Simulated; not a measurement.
# Run report: SiC, phonon calculation

The run: phonon calculation of SiC (F-43m, 2 atoms in the cell). Method and program: DFT LDA, scalar-relativistic, plane waves, PAW, no spin polarisation.

The structure derives from an entry of the Crystallography Open Database. It belongs to a series of runs on one base structure; here: phonons at volume × 0.98. Figures and captions count atoms from 1; the log counts them from 0 in places.

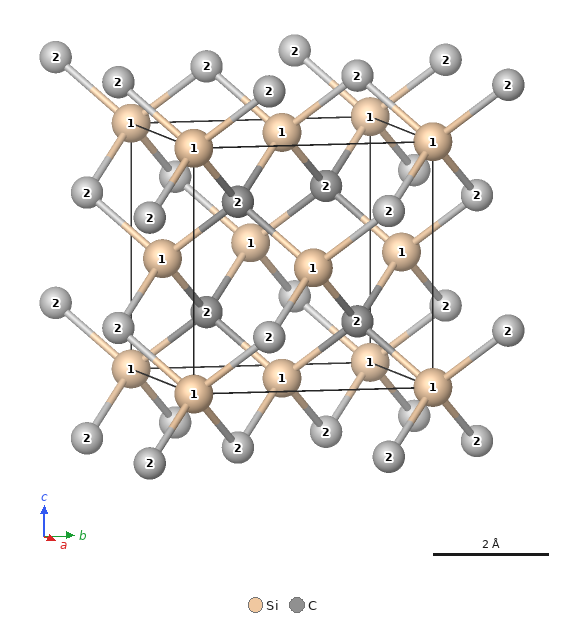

Fig. 1: The structure as given in the input (ball-and-stick view of the cell 4 times as large as that of the calculation, set on its symmetry axes, seen slightly off an axis; neighbours outside the cell are drawn fainter; atoms are numbered from 1 in the order of the input).

**The input**
```yaml
crystal:
  lattice:
    - [0.0, 2.1499625498, 2.1499625498]
    - [2.1499625498, 0.0, 2.1499625498]
    - [2.1499625498, 2.1499625498, 0.0]
  atoms:
    - { symbol: Si, position: [0.0, 0.0, 0.0] }
    - { symbol: C, position: [0.75, 0.75, 0.75] }
basis:
  ecutwfc: 420
kpoints:
  mp_grid: { grid: [12, 12, 12] }
hamiltonian:
  xc: lda
scf:
  occupations: { method: fixed }
output:
  eigenvalues: true
phonons:
  method: dfpt
  dielectric: true
  rigid_motions: translations
  eigenvectors: true
```

Machine: 1 thread of Intel Xeon @ 2.50GHz (Skylake/Cascade Lake), 189 GiB of memory available, shared host.

Command:
```bash
dft run input.yaml --threads 1 --pin off --max-ram 3072MiB --backend cpu --events-out ev --progress --plain --runs-dir out
```

**The program's output**
```
Engine: dft, x86_64-unknown-linux-gnu
Pseudopotentials: kind: paw
Pseudopotential: Si, paw, valence charge 4, recommended cutoff 420 eV (normal), Si.paw
Pseudopotential: C, paw, valence charge 4, recommended cutoff 420 eV (normal), C.paw
Functional definition: SPW92
  exchange = slater_x
  correlation = pw_c
Crystal: 2 atoms, lattice volume = 19.876 Å³
Basis set: ecut = 420 eV, 387 PW (Γ), exchange–correlation on 48×48×48 points (8 copies of the dense FFT grid, shifted against one another)
Bands: 8, of which v1, the nominal top of the filled ones, is band 4 counted from 1 (3 counted from 0)
Symmetry: 24 space group operations
k-points: 280 of 1728 (irreducible under 4 space group operations, time reversal used)
Non-local potential: Si, projectors of the file, l = 0: 2, l = 1: 2, l = 2: 2
Non-local potential: C, projectors of the file, l = 0: 2, l = 1: 2, l = 2: 1
PAW form: soft (Blöchl's): semilocal exchange-correlation on the pseudo side does not see the compensation charge
PAW frozen core: Si, regenerated for the run's functional, and the local potential with it (the file was generated under x = pbe(κ = 0.804, μ = 0.2195149727645171), c = pbe(β = 0.06672455060314922))
PAW frozen core: C, regenerated for the run's functional, and the local potential with it (the file was generated under x = pbe(κ = 0.804, μ = 0.2195149727645171), c = pbe(β = 0.06672455060314922))
PAW one-centre angular grid: Si, 110 points (default); XC on 64 Gauss nodes
PAW one-centre angular grid: C, 110 points (default); XC on 64 Gauss nodes
Initial density: superposition of atomic densities (neutral atoms: chi_scale 0, normalization atom), corrected by the library's trained network
Initial wavefunctions: pseudopotential atomic-orbital guess
Functional: x = slater, c = lda
SCF iter   1: F=—  HF=-852.197929 eV  |F-HF|=—  |Δ(HF+E_count)|=         —  Δρ=7.47e-3  dr2=1.06e-2  ethr=1.77e-3  ⟨swp⟩=4.6  Hψ=15858  notcnv=0  defer=489
preconditioner: auto → none  [insulator: Δε(μ)=1.215 eV  Ē_g=14.257 eV  n_scr=0 (ndim 8)  ℏωp=23.6 eV  f_vac=0.000  ε∞_Penn≈3.7]
SCF iter   2: F=—  HF=-852.195013 eV  |F-HF|=—  |Δ(HF+E_count)|=   2.92e-3  Δρ=3.41e-3  dr2=1.03e-3  ethr=1.33e-4  ⟨swp⟩=2.2  Hψ=5211  notcnv=0  defer=546
SCF iter   3: F=—  HF=-852.194741 eV  |F-HF|=—  |Δ(HF+E_count)|=   2.73e-4  Δρ=1.44e-3  dr2=1.60e-4  ethr=1.29e-5  ⟨swp⟩=2.7  Hψ=3751  notcnv=0  defer=539
SCF iter   4: F=—  HF=-852.194703 eV  |F-HF|=—  |Δ(HF+E_count)|=   3.72e-5  Δρ=3.74e-4  dr2=1.13e-5  ethr=2.01e-6  ⟨swp⟩=1.0  Hψ=2240  notcnv=0  defer=5
SCF iter   5: F=—  HF=-852.194702 eV  |F-HF|=—  |Δ(HF+E_count)|=   1.72e-6  Δρ=4.27e-5  dr2=1.58e-7  ethr=1.42e-7  ⟨swp⟩=1.1  Hψ=2320  notcnv=0
SCF iter   6: F=—  HF=-852.194701 eV  |F-HF|=—  |Δ(HF+E_count)|=   5.15e-7  Δρ=1.94e-6  dr2=2.89e-10  ethr=1.97e-9  ⟨swp⟩=2.0  Hψ=3258  notcnv=0
SCF iter   7: F=-852.194701 eV  HF=-852.194701 eV  |F-HF|=3.41e-12  |Δ(HF+E_count)|=  4.96e-11  Δρ=3.04e-7  dr2=7.71e-12  ethr=1.25e-12  ⟨swp⟩=6.3  Hψ=9854  notcnv=0
SCF 1 converged in 7 iterations: F = -852.194701 eV  dr2 = 7.71e-12
  greatest PAW one-centre occupation: 0.642 electrons in one spin orbital (limit 2), on the C atom at site 1 (counted from 0), in its partial waves of l = 0
NSCF: frozen V_eff on 1 k-points
DFPT response loops at Γ: preconditioner auto → none (the input reference at scf.mixing.eps_inf says where Resta's filter doesn't serve); β = 0.50; Broyden in place of MSR1
── the response to a field inside a basis, on 12×12×12 k-points: an SCF that follows is theirs, and a resumed run solves both again ──
Bands: 5, of which v1, the nominal top of the filled ones, is band 4 counted from 1 (3 counted from 0)
k-points: 182 of 1728 (irreducible under 6 space group operations, time reversal used)
Initial density: handed on by an earlier stage of this run
Initial wavefunctions: pseudopotential atomic-orbital guess (no wavefunctions were taken with the density)
Eigensolver: Dense (182 Hₖ)
SCF iter   1: F=—  HF=-852.197152 eV  |F-HF|=—  |Δ(HF+E_count)|=         —  Δρ=5.20e-4  dr2=8.16e-6  ethr=1.00e-1
preconditioner: auto → none  [insulator: Δε(μ)=1.448 eV  Ē_g=10.826 eV  n_scr=0 (ndim 8)  ℏωp=23.6 eV  f_vac=0.000  ε∞_Penn≈5.7]
SCF iter   2: F=—  HF=-852.197154 eV  |F-HF|=—  |Δ(HF+E_count)|=   1.33e-6  Δρ=2.52e-4  dr2=1.79e-6  ethr=1.02e-7
SCF iter   3: F=—  HF=-852.197155 eV  |F-HF|=—  |Δ(HF+E_count)|=   7.69e-7  Δρ=6.02e-5  dr2=3.45e-7  ethr=2.24e-8
SCF iter   4: F=-852.197155 eV  HF=-852.197155 eV  |F-HF|=7.73e-12  |Δ(HF+E_count)|=   6.98e-8  Δρ=4.35e-6  dr2=1.11e-9  ethr=4.31e-9
SCF 1 converged in 4 iterations: F = -852.197155 eV  dr2 = 1.11e-9
DFPT response loops at Γ: mixed as the last ones told, above
SCF converged after 7 iterations
Free energy (F): -852.194701 eV
Harris-Foulkes:  -852.194701 eV  (|F-HF|=3.41e-12)
Internal energy: -852.194701 eV  (E = F + TS)
E sigma→0 (E₀):  -852.194701 eV
Fermi energy:    9.756259 eV
--- Per-component energies (eV) ---
  E_band       = 30.301997
  E_kinetic    = 137.921610
  E_local      = -103.849234  (includes V_loc(G=0)·N_el)
  E_nonlocal   = 54.475548
  E_hartree    = 31.387309
  E_xc         = -105.451698
  E_vxc        = -110.314010  (∫ρ·V_xc dr)
  E_paw        = -578.195336  (= ΣΔE_a)
  E_vpaw       = -10.706535  (= ΣTr[D̂ρ^β])
  E_aug_tail   = 0.000015  (compensation charges beyond the density's cutoff)
  E_ewald      = -288.630077
  E_core_change = 0.147163  (= ΣΔE_core)
  E_smearing   = -0.000000  (= −TS)
  E_closure    = -0.000000  (closes the sum)
  Σ components = -852.194701   (vs F -852.194701, Δ=0.00e0)
--- Band table (eV; the first three rows and the last of 280) ---
  k-point 0: bands = ["-5.8809", "9.7563", "9.7563", "9.7563", "16.4977", "17.2367", "17.2367", "17.2367"]
  k-point 1: bands = ["-5.7403", "9.0345", "9.6604", "9.6604", "16.6530", "17.4159", "17.4159", "17.4517"]
  k-point 2: bands = ["-5.3221", "7.3759", "9.4222", "9.4222", "16.4152", "17.7573", "17.7573", "18.4102"]
  k-point 279: bands = ["-0.3213", "2.6643", "4.5542", "4.8922", "14.9534", "19.4487", "19.5273", "19.5631"]
--- Phonons (Γ-DFPT): 2 representative perturbations + reference, on 280 of 1728 k-points (Σ response iterations 6) ---
  k mesh reduced under 4 symmetry operations, with k and −k counted as one. Each operation leaves every solved perturbation unchanged. A smaller set is not considered because the run solves the response to a homogeneous field
  ASR residual: 3.163e-4 → 0.000e0 eV/Å²; symmetrization residual: 1.487e-7 eV/Å²
  ASR residual per site (eV/Å²): 6.44e-5 3.16e-4
  Γ frequencies (cm⁻¹): 0.00 0.00 0.00 816.14 816.14 816.14
  ε∞ (high-frequency dielectric tensor):
        6.873652     0.000000    -0.000000
        0.000000     6.873652     0.000000
       -0.000000     0.000000     6.873652
  ε⁰ (static dielectric tensor: ions relaxed, cell fixed):
       10.202909     0.000000    -0.000000
        0.000000    10.202909     0.000000
       -0.000000     0.000000    10.202909
  ε⁰ − ε∞ (ionic part):
        3.329256     0.000000     0.000000
        0.000000     3.329256     0.000000
        0.000000     0.000000     3.329256
  softest optical mode at Γ: 816.14 cm⁻¹; the repairs (sum rule, projections) moved no ω² at Γ by more than (2.68 cm⁻¹)²
  Born effective charges Z* (e; rows j = field, columns β = displacement):
    site 0:
         2.74515    0.00000    0.00000
        -0.00000    2.74515    0.00000
         0.00000    0.00000    2.74515
    site 1:
        -2.74515   -0.00000   -0.00000
         0.00000   -2.74515   -0.00000
        -0.00000   -0.00000   -2.74515
  Z* charge neutrality: 8.293e-4 e pre-enforcement
  solved inside a basis spanned on kpoints, on 12×12×12 k-points, its susceptibility summed on 16×16×16: ε∞ is read to err by 1.9e-2, Z* by 9.5e-3 e (field_mesh: kpoints solves on kpoints); Z* is corrected for what the basis lacks
  optical modes at Γ without the LO–TO term, one row a degenerate level:
      ω (cm⁻¹)  modes    IR ((D/Å)²/amu)
        816.14      3            61.9959
  optical modes at Γ + LO–TO along q̂ = [1.0000, 0.0000, 0.0000]:
      ω (cm⁻¹)  modes    IR ((D/Å)²/amu)
        816.14      2            41.3306
        994.34      1            20.6653
  optical modes at Γ + LO–TO along q̂ = [0.0000, 1.0000, 0.0000]:
      ω (cm⁻¹)  modes    IR ((D/Å)²/amu)
        816.14      2            41.3306
        994.34      1            20.6653
  optical modes at Γ + LO–TO along q̂ = [0.0000, 0.0000, 1.0000]:
      ω (cm⁻¹)  modes    IR ((D/Å)²/amu)
        816.14      2            41.3306
        994.34      1            20.6653
```

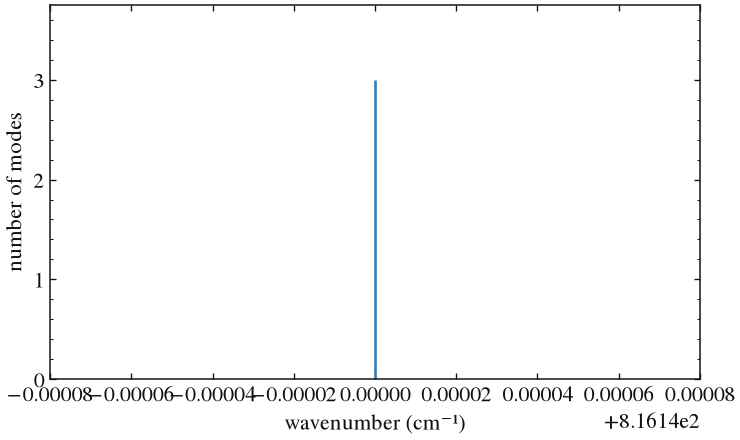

Fig. 2: Optical phonons at the zone centre (no LO–TO term); neighbouring modes closer than 3 cm⁻¹ are counted in one stick. 3 modes from 816 to 816 cm⁻¹, none imaginary.

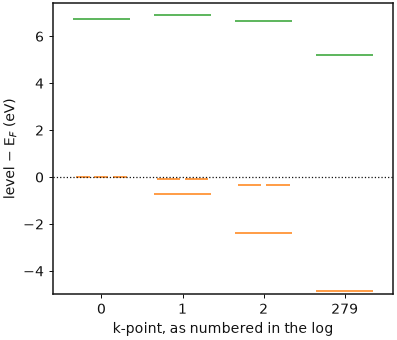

Fig. 3: Kohn–Sham levels near the Fermi level (dotted) at the few k-points that the log prints; levels within 0.02 eV of each other stand side by side. Among these points the highest filled and lowest empty levels are 5.20 eV apart; the gap on the full mesh, 1.28 eV, has an edge at a point that isn't printed.

**Key numbers**

| quantity | value |
| --- | --- |
| outcome | converged |
| space group (tolerance 0.01 Å) | F-43m (216) |
| electrons treated | 8 |
| free energy | −852.1947 eV |
| Fermi energy | 9.756 eV |
| gap on the k-point mesh | 1.28 eV |
| ε∞ (xx, yy, zz) | 6.87, 6.87, 6.87 |
| Born charges (mean of the diagonal) | Si1 (2.75 e); C2 (−2.75 e) |
| wall time | 78 s |
| peak memory | 0.54 GiB |
